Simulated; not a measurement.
Single-point calculation of TiOs

- system: TiOs (P4/mmm, 2 atoms in the cell)
- method: DFT PBEsol, scalar-relativistic, plane waves, PAW, no spin polarisation

The structure derives from an entry of the Crystallography Open Database. It belongs to a series of runs on one base structure; here: strain +0.025 along x and y, -0.050 along z, atoms carried along. Figures and captions count atoms from 1; the log counts them from 0 in places.

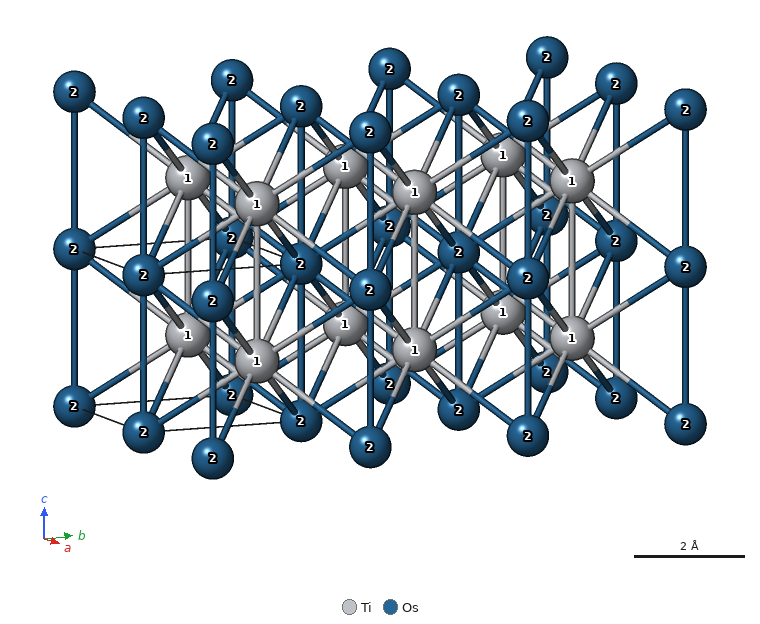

Figure 1. The input geometry (ball-and-stick view of the cell of the calculation, repeated 2 × 3 × 2, seen slightly off an axis; atoms are numbered from 1 in the order of the input). An atom can appear more than once, as a periodic image.

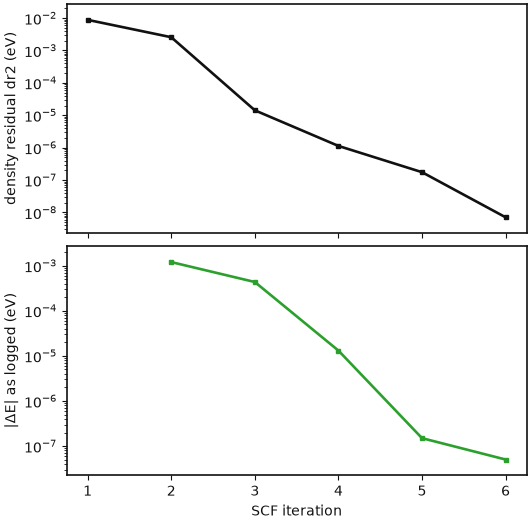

Figure 2. Convergence of the self-consistent field: density residual dr2 and size of the energy change against the SCF iteration. The residual falls at every step.

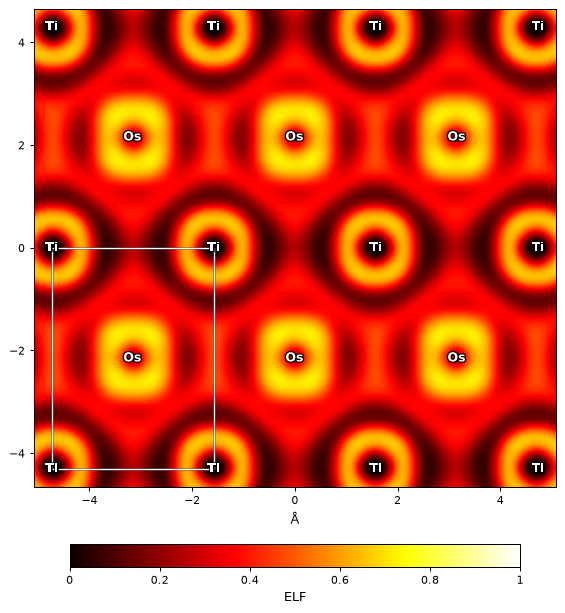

Figure 3. ELF on the (101) plane of the conventional cell. Ti–Os (2.67 Å): the ELF is about 0.35 at the midpoint; no localised pair between them. The strong features right at Ti and Os lie inside the PAW spheres (semicore, d or f shells) and say nothing about bonding. The fields are those of the smooth PAW valence density.

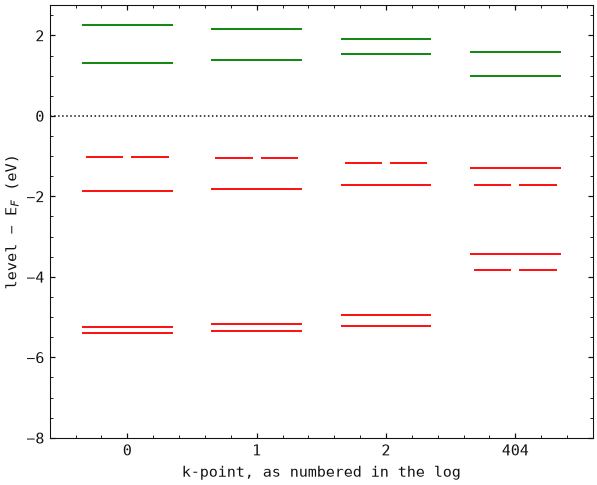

Figure 4. Kohn–Sham levels near the Fermi level (dotted) at the few k-points that the log prints; levels within 0.02 eV of each other stand side by side. The system is metallic on the full mesh.

The input that produced these results follows, with the program's output.

Input:
```yaml
crystal:
  lattice:
    - [3.157, 0.0, 0.0]
    - [0.0, 3.157, 0.0]
    - [0.0, 0.0, 2.926]
  atoms:
    - { symbol: Ti, position: [0.5, 0.5, 0.5] }
    - { symbol: Os, position: [0.0, 0.0, 0.0] }
basis:
  ecutwfc: 420
kpoints:
  mp_grid: { grid: [16, 16, 16] }
hamiltonian:
  xc: pbesol
scf:
  occupations: { method: gaussian, width: 0.15 }
output:
  forces: true
  stress: true
  eigenvalues: true
  write_density: true
  write_potential: true
  elf: true
  volumetric_format: npy
```

Run as:
```bash
dft run input.yaml --threads 1 --pin off --max-ram 2560MiB --backend cpu --events-out ev --progress --plain --runs-dir out
```

Output:
```
Engine: dft, aarch64-unknown-linux-gnu
Pseudopotentials: kind: paw
Pseudopotential: Ti, paw, valence charge 12, recommended cutoff 420 eV (normal), Ti.paw
Pseudopotential: Os, paw, valence charge 16, recommended cutoff 420 eV (normal), Os.paw
Functional definition: PBEsol
  exchange = pbesol_x
  correlation = pbesol_c
Crystal: 2 atoms, lattice volume = 29.162 Å³
Basis set: ecut = 420 eV, 577 PW (Γ), exchange–correlation on 48×48×40 points (8 copies of the dense FFT grid, shifted against one another)
Bands: 18, of which v1, the nominal top of the filled ones, is band 14 counted from 1 (13 counted from 0)
Symmetry: 16 space group operations
Space group: P4/mmm (ITA 123), of the structure as read, at distance tolerance 3.1e-5 Å
k-points: 405 of 4096
Non-local potential: Ti, projectors of the file, l = 0: 3, l = 1: 2, l = 2: 3, l = 3: 1
Non-local potential: Os, projectors of the file, l = 0: 3, l = 1: 2, l = 2: 2, l = 3: 1
PAW form: soft (Blöchl's): semilocal exchange-correlation on the pseudo side does not see the compensation charge
PAW frozen core: Ti, regenerated for the run's functional, and the local potential with it (the file was generated under x = pbe(κ = 0.804, μ = 0.2195149727645171), c = pbe(β = 0.06672455060314922))
PAW frozen core: Os, regenerated for the run's functional, and the local potential with it (the file was generated under x = pbe(κ = 0.804, μ = 0.2195149727645171), c = pbe(β = 0.06672455060314922))
PAW one-centre angular grid: Ti, 590 points (default); XC on 64 Gauss nodes
PAW one-centre angular grid: Os, 590 points (default); XC on 64 Gauss nodes
Initial density: superposition of atomic densities (neutral atoms: chi_scale 0, normalization atom), corrected by the library's trained network
Initial wavefunctions: pseudopotential atomic-orbital guess
Functional: x = pbesol(κ = 0.804, μ = 0.12345679012345678), c = pbesol(β = 0.046)
SCF iter   1: F=—  HF=-13726.244769 eV  |F-HF|=—  |Δ(HF+E_count)|=         —  Δρ=6.31e-3  dr2=8.80e-3  ethr=1.77e-3  ⟨swp⟩=4.3  Hψ=27643  notcnv=0
preconditioner: auto → none  [metal: Δε(μ)=0.024 eV  Ē_g=4.961 eV  σ=0.150 eV  W_gap=0.09  n_scr=6 (ndim 8)  ℏωp=23.8 eV  f_vac=0.000  D(μ)=0.40/eV (n_scr^D=0)  sad-step TF]
SCF iter   2: F=—  HF=-13726.243572 eV  |F-HF|=—  |Δ(HF+E_count)|=   1.20e-3  Δρ=3.22e-3  dr2=2.56e-3  ethr=3.14e-5  ⟨swp⟩=1.0  Hψ=10532  notcnv=0
SCF iter   3: F=—  HF=-13726.243139 eV  |F-HF|=—  |Δ(HF+E_count)|=   4.34e-4  Δρ=2.36e-4  dr2=1.42e-5  ethr=9.15e-6  ⟨swp⟩=2.5  Hψ=10970  notcnv=0
SCF iter   4: F=—  HF=-13726.243125 eV  |F-HF|=—  |Δ(HF+E_count)|=   1.31e-5  Δρ=7.08e-5  dr2=1.13e-6  ethr=5.06e-8  ⟨swp⟩=2.1  Hψ=12361  notcnv=0
SCF iter   5: F=—  HF=-13726.243125 eV  |F-HF|=—  |Δ(HF+E_count)|=   1.50e-7  Δρ=2.98e-5  dr2=1.75e-7  ethr=4.03e-9  ⟨swp⟩=2.6  Hψ=11343  notcnv=0
SCF iter   6: F=-13726.243125 eV  HF=-13726.243125 eV  |F-HF|=6.18e-9  |Δ(HF+E_count)|=   5.04e-8  Δρ=5.99e-6  dr2=7.09e-9  ethr=3.57e-10  ⟨swp⟩=7.7  Hψ=43373  notcnv=0
SCF 1 converged in 6 iterations: F = -13726.243125 eV  dr2 = 7.09e-9
  greatest PAW one-centre occupation: 1.000 electrons in one spin orbital (limit 2), on the Os atom at site 1 (counted from 0), in its partial waves of l = 0
SCF converged after 6 iterations
Free energy (F): -13726.243125 eV
Harris-Foulkes:  -13726.243125 eV  (|F-HF|=6.18e-9)
Internal energy: -13726.238472 eV  (E = F + TS)
E sigma→0 (E₀):  -13726.240798 eV
Entropy (-TS):   -0.004654 eV (-2.327 meV/atom)
Fermi energy:    20.260145 eV
--- Per-component energies (eV) ---
  E_band       = -226.285173
  E_kinetic    = 836.486147
  E_local      = -1582.219146  (includes V_loc(G=0)·N_el)
  E_nonlocal   = 8.712409
  E_hartree    = 649.629111
  E_xc         = -363.182001
  E_vxc        = -406.931756  (∫ρ·V_xc dr)
  E_paw        = -9901.765393  (= ΣΔE_a)
  E_vpaw       = -381.587015  (= ΣTr[D̂ρ^β])
  E_aug_tail   = 0.000031  (compensation charges beyond the density's cutoff)
  E_ewald      = -3374.286947
  E_core_change = 0.387317  (= ΣΔE_core)
  E_smearing   = -0.004654  (= −TS)
  E_closure    = 0.000000  (closes the sum)
  Σ components = -13726.243125   (vs F -13726.243125, Δ=0.00e0)
--- Forces (eV/Å), atoms counted from 1 ---
  atom   1  Ti     0.00000000     0.00000000     0.00000000
  atom   2  Os    -0.00000000    -0.00000000     0.00000000
  max |Σ_I F_I| component: 5.13e-30 eV/Å
--- Stress (GPa, compression-positive) ---
      -12.024732       0.000000       0.000000
        0.000000     -12.024732       0.000000
        0.000000       0.000000      14.484735
  P = ⅓ Tr σ = -3.1882 GPa (-31.882 kbar)
--- Band table (eV; the first three rows and the last of 405) ---
  k-point 0: bands = ["-65.6663", "-36.4653", "-25.0812", "-25.0812", "-24.9136", "-12.7391", "-12.7391", "-12.6555", "11.6845", "14.8589", "15.0026", "18.4038", "19.2436", "19.2436", "21.5833", "22.5159", "23.9047", "23.9047"]
  k-point 1: bands = ["-65.6658", "-36.4639", "-25.0801", "-25.0801", "-24.9233", "-12.7386", "-12.7386", "-12.6706", "11.7820", "14.9055", "15.0836", "18.4409", "19.2011", "19.2011", "21.6399", "22.4259", "23.6537", "23.6537"]
  k-point 2: bands = ["-65.6646", "-36.4601", "-25.0769", "-25.0769", "-24.9509", "-12.7375", "-12.7375", "-12.7135", "12.0667", "15.0435", "15.3180", "18.5507", "19.0827", "19.0827", "21.8052", "22.1650", "23.0761", "23.0761"]
  k-point 404: bands = ["-65.6471", "-36.3929", "-25.1565", "-25.1565", "-25.1522", "-13.0004", "-12.8899", "-12.8899", "16.4228", "16.4228", "16.8163", "18.5339", "18.5339", "18.9612", "21.2522", "21.8381", "23.1098", "23.4262"]
```

Results in brief:

```json
{"quantity": "outcome", "value": "converged"}
{"quantity": "space group (tolerance 0.01 Å)", "value": "P4/mmm (123)"}
{"quantity": "electrons treated", "value": "28"}
{"quantity": "free energy", "value": "−13726.2431 eV"}
{"quantity": "Fermi energy", "value": "20.260 eV"}
{"quantity": "gap on the k-point mesh", "value": "none (metallic)"}
{"quantity": "pressure", "value": "−3.19 GPa"}
{"quantity": "largest force (length of the vector)", "value": "under 0.001 eV/Å"}
{"quantity": "hardware", "value": "1 thread of Arm Neoverse V1, 24 GiB of memory available, shared host"}
{"quantity": "wall time", "value": "14 s"}
{"quantity": "peak memory", "value": "0.44 GiB"}
```

Remarks:

Spin–orbit coupling is left out, which matters for Os.
